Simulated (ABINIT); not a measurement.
**RbH (Fm-3m): G0W0 in ABINIT against the exchange cutoff**

Aim: move the exchange cutoff of a G0W0 run on RbH (Fm-3m) over a wide range.

Calculated with ABINIT 10.8.3; LDA and many-body steps on it, plane waves.

The database entry behind the starting cell differs from later determinations by our own check (0.1 to 0.3 % short, probably kX units), so it need not match the best structure at ambient conditions.

### 1. Set-up

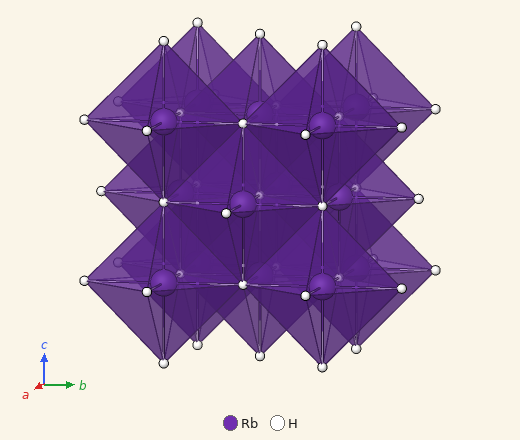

The cell as given, slightly off an axis (rubidium purple, hydrogen white). This picture shows the conventional cell, with its axes. Some periodic images of atoms are drawn too.

The cell and positions come from the Crystallography Open Database and are kept as given unless a step says otherwise.

### 2. Screening, 4×4×4 mesh, 36 bands, screening to 106.1 eV

This step: ABINIT 10.8.3; RPA screening on LDA, plane waves, norm-conserving pseudopotentials.

The RPA dielectric matrix is built and inverted for each q.

Contents of run.abi:

```
acell 3*1.0 Angstrom
rprim 
  0.000000000000 3.018500000000 3.018500000000
  3.018500000000 0.000000000000 3.018500000000
  3.018500000000 3.018500000000 0.000000000000
ntypat 2
znucl 37 1
natom 2
typat 1 2
xred 
  0.000000000000 0.000000000000 0.000000000000
  0.500000000000 0.500000000000 0.500000000000
pp_dirpath "pseudos"
pseudos "Rb.upf, H.upf"
ecut 31
ngkpt 4 4 4
nshiftk 1
shiftk 0 0 0
kptopt 1
chksymbreak 0
istwfk *1
occopt 1
irdwfk 1
optdriver 3
nband 36
ecuteps 3.9
inclvkb 2
awtr 1
symchi 1
indata_prefix "in"
outdata_prefix "out"
tmpdata_prefix "tmp"
```

Started as:

```sh
$ OMP_NUM_THREADS=1 mpirun -n 4 abinit run.abi > log
```

The program printed:

```text
.Version 10.8.3 of ABINIT. v10.8.2 released Aug 2026.

 Symmetries : space group Fm -3 m (#225); Bravais cF (face-center cubic)
[... echo of the input left out ...]
== DATASET  1 ==================================================================
-   mpi_nproc: 4, omp_nthreads: 1 (-1 if OMP is not activated)

--- !DatasetInfo
iteration_state: {dtset: 1, }
dimensions: {natom: 2, nkpt: 8, mband: 36, nsppol: 1, nspinor: 1, nspden: 1, mpw: 3119, }
cutoff_energies: {ecut:  31.0, pawecutdg:  -1.0, }
electrons: {nelect:   1.00000000E+01, charge:   0.00000000E+00, occopt:   1.00000000E+00, tsmear:   1.00000000E-02, }

 SCREENING: Calculation of the susceptibility and dielectric matrices

 Based on a program developped by R.W. Godby, V. Olevano, G. Onida, and L. Reining.
 Incorporated in ABINIT by V. Olevano, G.-M. Rignanese, and M. Torrent.
.Using double precision arithmetic ; gwpc =  8

[... cell and pseudopotentials left out ...]
--------------------------------------------------------------------------------

 ==== K-mesh for the wavefunctions ====
 Number of points in the irreducible wedge :     8
[... list of points left out ...]
 Together with 48 symmetry operations and time-reversal symmetry
 yields    64 points in the full Brillouin Zone.

 ==== Q-mesh for the screening function ====
 Number of points in the irreducible wedge :     8
[... list of points left out ...]
 Together with 48 symmetry operations and time-reversal symmetry
 yields    64 points in the full Brillouin Zone.

 setmesh: FFT mesh size selected  =    27x   27x   27
          total number of points  =        19683

 vcoul_init : cutoff-mode = AUXILIARY_FUNCTION
 q-points for optical limit:   1
     1)      0.000010    0.000020    0.000030

- screening: taking advantage of time-reversal symmetry
- Maximum band index for partially occupied states nbvw = 5
- Remaining bands to be divided among processors   nbcw = 31
- Number of bands treated by each node ~7

 Number of electrons calculated from density =   10.0000; Expected =   10.0000
 average of density, n =  0.026940
 r_s =    2.0694
 omega_plasma =   15.8327 [eV]

 calculating chi0 at frequencies [eV] :
  1    0.000000E+00    0.000000E+00
  2    0.000000E+00    1.583272E+01

--------------------------------------------------------------------------------
  q-point number  1        q = ( 0.000000, 0.000000, 0.000000) [r.l.u.]
--------------------------------------------------------------------------------
[... chi0 elements left out ...]
 For q-point:  0.000010 0.000020 0.000030
  dielectric constant =   2.8983
  dielectric constant without local fields =   3.3165

  Average fulfillment of the sum rule on Im[epsilon] for q-point    1 :     63.65  [%]
[... wings left out ...]
  q-point number  2        q = ( 0.250000, 0.000000, 0.000000) [r.l.u.]
--------------------------------------------------------------------------------
[... chi0 elements left out ...]
  Average fulfillment of the sum rule on Im[epsilon] for q-point    2 :     84.75  [%]

 [... 6 further q-points ...]
```

Wall time 4 s (4 MPI ranks of Arm Neoverse V2, shared host); peak memory 0.47 GiB.

Numbers from this step:

| Property | Result |
| --- | --- |
| ε∞ with local fields, on this mesh, along the program's q direction | 2.898 |
| the same without local fields | 3.317 |
| plasma frequency | 15.83 eV |
| plane waves in the screening matrix | 137 |

Local fields lower ε∞ by 13 %.

### 3. 3.1 Ha

This step: G0W0 on LDA, plane waves, norm-conserving pseudopotentials.

Changes to run.abi since step 2:

```diff
@@ -23,8 +23,17 @@
 irdwfk 1
-optdriver 3
+optdriver 4
 nband 36
+gwcalctyp 0
+ecutsigx 3.1
+symsigma 1
+nkptgw 2
+kptgw 
+  0.5000000000 0.0000000000 0.0000000000
+  0.0000000000 0.0000000000 0.0000000000
+bdgw 
+  3 8
+  2 9
 ecuteps 3.9
-inclvkb 2
-awtr 1
-symchi 1
+irdscr 1
+ppmodel 1
 indata_prefix "in"
```

The program printed:

```text
.Version 10.8.3 of ABINIT. v10.8.2 released Aug 2026.

 Symmetries : space group Fm -3 m (#225); Bravais cF (face-center cubic)
[... echo of the input left out ...]
== DATASET  1 ==================================================================
-   mpi_nproc: 4, omp_nthreads: 1 (-1 if OMP is not activated)

--- !DatasetInfo
iteration_state: {dtset: 1, }
dimensions: {natom: 2, nkpt: 8, mband: 36, nsppol: 1, nspinor: 1, nspden: 1, mpw: 3119, }
cutoff_energies: {ecut:  31.0, pawecutdg:  -1.0, }
electrons: {nelect:   1.00000000E+01, charge:   0.00000000E+00, occopt:   1.00000000E+00, tsmear:   1.00000000E-02, }

 SIGMA: Calculation of the GW corrections

 Based on a program developped by R.W. Godby, V. Olevano, G. Onida, and L. Reining.
 Incorporated in ABINIT by V. Olevano, G.-M. Rignanese, and M. Torrent.
.Using double precision arithmetic ; gwpc =  8

[... cell and pseudopotentials left out ...]
--------------------------------------------------------------------------------

 ==== K-mesh for the wavefunctions ====
 Number of points in the irreducible wedge :     8
[... list of points left out ...]
 Together with 48 symmetry operations and time-reversal symmetry
 yields    64 points in the full Brillouin Zone.

 ==== Q-mesh for screening function ====
 Number of points in the irreducible wedge :     8
[... list of points left out ...]
 Together with 48 symmetry operations and time-reversal symmetry
 yields    64 points in the full Brillouin Zone.

 vcoul_init : cutoff-mode = AUXILIARY_FUNCTION
 q-points for optical limit:   1
     1)      0.000010    0.000020    0.000030
 setmesh: FFT mesh size selected  =    27x   27x   27
          total number of points  =        19683

 Number of electrons calculated from density =   10.0000; Expected =   10.0000
 average of density, n =  0.026940
 r_s =    2.0694
 omega_plasma =   15.8327 [eV]

 === KS Band Gaps ===
  >>>> For spin  1
   Minimum direct gap =   2.5356 [eV], located at k-point      :   0.5000  0.0000  0.0000
   Fundamental gap    =   2.5356 [eV], Top of valence bands at :   0.5000  0.0000  0.0000
                                       Bottom of conduction at :   0.5000  0.0000  0.0000
 SIGMA fundamental parameters:
 PLASMON POLE MODEL  1
 number of plane-waves for SigmaX                  113
 number of plane-waves for SigmaC and W            113
 number of plane-waves for wavefunctions          3119
 number of bands                                    36
 number of independent spin polarizations            1
 number of spinorial components                      1
 number of k-points in IBZ                           8
 number of q-points in IBZ                           8
 number of symmetry operations                      48
 number of k-points in BZ                           64
 number of q-points in BZ                           64
 number of frequencies for dSigma/dE                 9
 frequency step for dSigma/dE [eV]                0.25
 number of omega for Sigma on real axis              0
 max omega for Sigma on real axis  [eV]           0.00
 zcut for avoiding poles [eV]                     0.10

 EPSILON^-1 parameters (SCR file):
 dimension of the eps^-1 matrix on file            137
 dimension of the eps^-1 matrix used               113
 number of plane-waves for wavefunctions          3119
 number of bands                                    36
 number of q-points in IBZ                           8
 number of frequencies                               2
 number of real frequencies                          1
 number of imag frequencies                          1

 matrix elements of self-energy operator (all in [eV])

 Perturbative Calculation

--- !SelfEnergy_ee
iteration_state: {dtset: 1, }
kpoint     : [   0.500,    0.000,    0.000, ]
spin       : 1
KS_gap     :    2.536
QP_gap     :    4.895
Delta_QP_KS:    2.359
data: !SigmaeeData |
     Band     E0 <VxcDFT>   SigX SigC(E0)      Z dSigC/dE  Sig(E)    E-E0       E
        3 -10.629 -15.147 -20.169   3.167   0.780  -0.282 -16.594  -1.447 -12.076
        4 -10.629 -15.147 -20.169   3.167   0.780  -0.282 -16.594  -1.447 -12.076
        5  -0.550 -10.050 -13.281   1.737   0.783  -0.277 -11.220  -1.170  -1.720
        6   1.985  -6.866  -2.702  -2.743   0.838  -0.194  -5.676   1.190   3.175
        7   5.472  -8.410  -3.355  -2.903   0.828  -0.207  -6.628   1.783   7.255
        8   5.472  -8.410  -3.355  -2.903   0.828  -0.207  -6.628   1.783   7.255

--- !SelfEnergy_ee
iteration_state: {dtset: 1, }
kpoint     : [   0.000,    0.000,    0.000, ]
spin       : 1
KS_gap     :    8.543
QP_gap     :   11.109
Delta_QP_KS:    2.566
data: !SigmaeeData |
     Band     E0 <VxcDFT>   SigX SigC(E0)      Z dSigC/dE  Sig(E)    E-E0       E
[...]
7   6.044  -8.470  -3.107  -3.066   0.823  -0.215  -6.580   1.891   7.934
        8   6.044  -8.470  -3.107  -3.066   0.823  -0.215  -6.580   1.891   7.934
        9   6.044  -8.470  -3.107  -3.066   0.823  -0.215  -6.580   1.891   7.934

== END DATASET(S) ==============================================================
================================================================================

 -outvars: echo values of variables after computation  --------
           etotal      0.0000000000E+00
            nband          36
             nkpt           8
          spgroup         225
 [... the other variables as echoed above ...]

 Calculation completed.
```

Wall time 2.7 s (4 MPI ranks); peak memory 0.12 GiB.

Numbers from this step:

- G0W0 gap on the points computed: 4.895 eV
- starting gap on the mesh: 2.536 eV
- k of the valence top: 0.5, 0, 0
- k of the conduction bottom: 0.5, 0, 0
- Z at the valence top: 0.783
- Z at the conduction bottom: 0.838
- least direct G0W0 gap on the computed points: 4.895 eV

### 4. 6.2 Ha

Changes to run.abi since step 3:

```diff
@@ -26,3 +26,3 @@
 gwcalctyp 0
-ecutsigx 3.1
+ecutsigx 6.2
 symsigma 1
```

The program printed:

```text
.Version 10.8.3 of ABINIT. v10.8.2 released Aug 2026.

 Symmetries : space group Fm -3 m (#225); Bravais cF (face-center cubic)
[... echo of the input left out ...]
== DATASET  1 ==================================================================
-   mpi_nproc: 4, omp_nthreads: 1 (-1 if OMP is not activated)

--- !DatasetInfo
iteration_state: {dtset: 1, }
dimensions: {natom: 2, nkpt: 8, mband: 36, nsppol: 1, nspinor: 1, nspden: 1, mpw: 3119, }
cutoff_energies: {ecut:  31.0, pawecutdg:  -1.0, }
electrons: {nelect:   1.00000000E+01, charge:   0.00000000E+00, occopt:   1.00000000E+00, tsmear:   1.00000000E-02, }

 SIGMA: Calculation of the GW corrections

 Based on a program developped by R.W. Godby, V. Olevano, G. Onida, and L. Reining.
 Incorporated in ABINIT by V. Olevano, G.-M. Rignanese, and M. Torrent.
.Using double precision arithmetic ; gwpc =  8

[... cell and pseudopotentials left out ...]
--------------------------------------------------------------------------------

 ==== K-mesh for the wavefunctions ====
 Number of points in the irreducible wedge :     8
[... list of points left out ...]
 Together with 48 symmetry operations and time-reversal symmetry
 yields    64 points in the full Brillouin Zone.

 ==== Q-mesh for screening function ====
 Number of points in the irreducible wedge :     8
[... list of points left out ...]
 Together with 48 symmetry operations and time-reversal symmetry
 yields    64 points in the full Brillouin Zone.

 vcoul_init : cutoff-mode = AUXILIARY_FUNCTION
 q-points for optical limit:   1
     1)      0.000010    0.000020    0.000030
 setmesh: FFT mesh size selected  =    30x   30x   30
          total number of points  =        27000

 Number of electrons calculated from density =   10.0000; Expected =   10.0000
[...]
number of omega for Sigma on real axis              0
 max omega for Sigma on real axis  [eV]           0.00
 zcut for avoiding poles [eV]                     0.10

 EPSILON^-1 parameters (SCR file):
 dimension of the eps^-1 matrix on file            137
 dimension of the eps^-1 matrix used               137
 number of plane-waves for wavefunctions          3119
 number of bands                                    36
 number of q-points in IBZ                           8
 number of frequencies                               2
 number of real frequencies                          1
 number of imag frequencies                          1

 matrix elements of self-energy operator (all in [eV])

 Perturbative Calculation

--- !SelfEnergy_ee
iteration_state: {dtset: 1, }
kpoint     : [   0.500,    0.000,    0.000, ]
spin       : 1
KS_gap     :    2.536
QP_gap     :    4.936
Delta_QP_KS:    2.400
data: !SigmaeeData |
     Band     E0 <VxcDFT>   SigX SigC(E0)      Z dSigC/dE  Sig(E)    E-E0       E
        3 -10.629 -15.147 -20.807   3.176   0.779  -0.283 -17.083  -1.935 -12.565
        4 -10.629 -15.147 -20.807   3.176   0.779  -0.283 -17.083  -1.935 -12.565
        5  -0.550 -10.050 -13.420   1.735   0.783  -0.278 -11.329  -1.279  -1.829
[...]
--- !SelfEnergy_ee
iteration_state: {dtset: 1, }
kpoint     : [   0.000,    0.000,    0.000, ]
spin       : 1
KS_gap     :    8.543
QP_gap     :   11.061
Delta_QP_KS:    2.518
data: !SigmaeeData |
     Band     E0 <VxcDFT>   SigX SigC(E0)      Z dSigC/dE  Sig(E)    E-E0       E
[...]
8   6.044  -8.470  -3.277  -3.064   0.823  -0.215  -6.718   1.752   7.796
        9   6.044  -8.470  -3.277  -3.064   0.823  -0.215  -6.718   1.752   7.796

== END DATASET(S) ==============================================================
================================================================================

 -outvars: echo values of variables after computation  --------
           etotal      0.0000000000E+00
            nband          36
             nkpt           8
          spgroup         225
 [... the other variables as echoed above ...]

 Calculation completed.
```

Elapsed: 3 s, on 4 MPI ranks; peak memory 0.39 GiB; 12 s of CPU time.

Numbers from this step:

```
G0W0 gap on the points computed              : 4.936 eV
starting gap on the mesh                     : 2.536 eV
k of the valence top                         : 0.5, 0, 0
k of the conduction bottom                   : 0.5, 0, 0
Z at the valence top                         : 0.783
Z at the conduction bottom                   : 0.838
least direct G0W0 gap on the computed points : 4.936 eV
```

(Continued in part 2 of 2.)

[Paths, hosts, dates, memory and timing lines, banners, echoed tables and standing remarks are left out of the program output.]

[Logs are printed without paths, hosts, clocks, repeated set-up lines and the standing remarks that a program may print on its own settings, such as how far it seeks lower states.]

[Runs of the session that timed out or met a known fault of the program may be left out.]

[Hosts, paths, dates, database ids (printed as entryN), source tags and the programs' standing remarks are cut or masked in the printed files.]

[G0W0 gaps are taken among the corrected bands and points alone; a level outside them can change the order at an edge.]

[Where the unnamed code stands beside ABINIT at settings called matched, ABINIT's density can come from a denser mesh and the files from another edition; pairs whose starting gaps differed by over 0.03 eV were left out, so agreement reads better than it is.]
